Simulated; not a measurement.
System: BePd3.

Space group Cmcm; the calculation finds a residual pressure of about −5 GPa at this fixed cell. The cell comes from a database of computed structures, not from a measurement.

Input file:

```
crystal:
  lattice:
    - [-2.85436846, 0.0, 0.0]
    - [1.42718423, -4.82149218, 0.0]
    - [0.0, 0.0, 7.63248472]
  atoms:
    - { symbol: Be, position: [0.25319328, 0.50638656, 0.75] }
    - { symbol: Be, position: [0.74680672, 0.49361344, 0.25] }
    - { symbol: Pd, position: [0.56683019, 0.13366038, 0.75] }
    - { symbol: Pd, position: [0.43316981, 0.86633962, 0.25] }
    - { symbol: Pd, position: [0.86375532, 0.72751064, 0.93936067] }
    - { symbol: Pd, position: [0.13624468, 0.27248936, 0.06063933] }
    - { symbol: Pd, position: [0.13624468, 0.27248936, 0.43936067] }
    - { symbol: Pd, position: [0.86375532, 0.72751064, 0.56063933] }
basis:
  ecutwfc: 420
  fft_grid_basis: typed
kpoints:
  mp_grid: { grid: [12, 12, 6] }
hamiltonian:
  xc: pbesol
  pseudopotentials: { kind: paw }
scf:
  occupations: { method: gaussian, width: 0.05 }
output:
  forces: true
  stress: true
  eigenvalues: true
  bader: true
  write_density: true
  volumetric_format: npy
  elf: true
```

Run with:

```sh
dft run input.yaml --threads 2 --pin off --max-ram 4096MiB --backend cpu --events-out ev --progress --plain --runs-dir out
```

The picture shows the conventional cell (a = 2.85 Å, b = 9.64 Å, c = 7.63 Å, α = 90.00°, β = 90.00°, γ = 90.00°).

Level of theory: DFT PBEsol, scalar-relativistic, plane waves, PAW.

**How does the converged density differ from a superposition of free atoms?**

Be–Pd (2.29 Å): Δρ is +0.05 e/Å³ at the midpoint.
- Pd–Pd (2.78 Å): Δρ is +0.05 e/Å³ at the midpoint.
- Over the whole cell, outside the masked cores, the largest gain, 0.06 e/Å³, lies 1.2 Å from a beryllium nucleus and 1.5 Å from a palladium one, and the largest loss lies at the edge of the masked core of Pd.
- In all about 0.34 e an atom is rearranged against the free atoms.
- Bader charges: Be +1.50 and Pd −0.50 e. Among metals such charges hang on how the charge between the atoms is shared out.

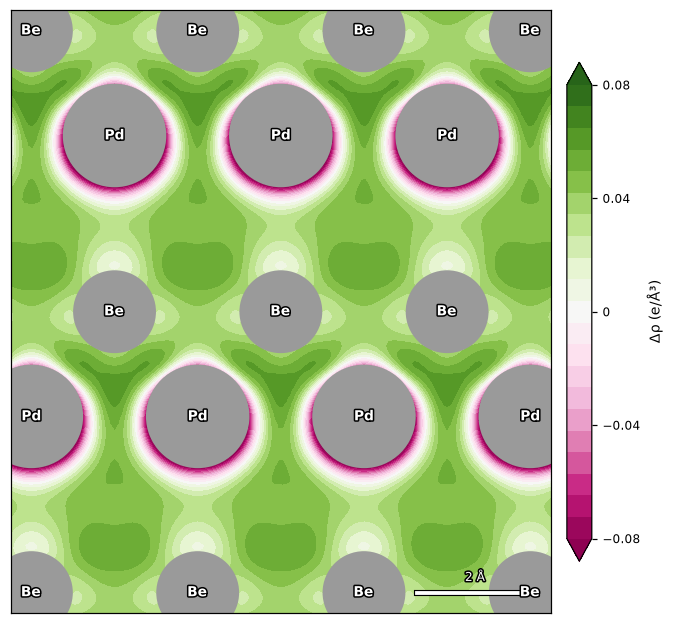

Computed deformation density: a map on the (001) plane of the conventional cell, with grey discs over the atomic cores.

Cores are masked to 0.7 Å (Be) and 0.9 Å (Pd).

Core electrons are frozen (PAW), so the fields are smoothed inside the atomic spheres.

Time and hardware: the run behind this (8 atoms in its input) took 1.8 min of wall time on 2 threads of Arm Neoverse N1, with a peak memory of 0.95 GiB. The host was shared, and the program was a development build.
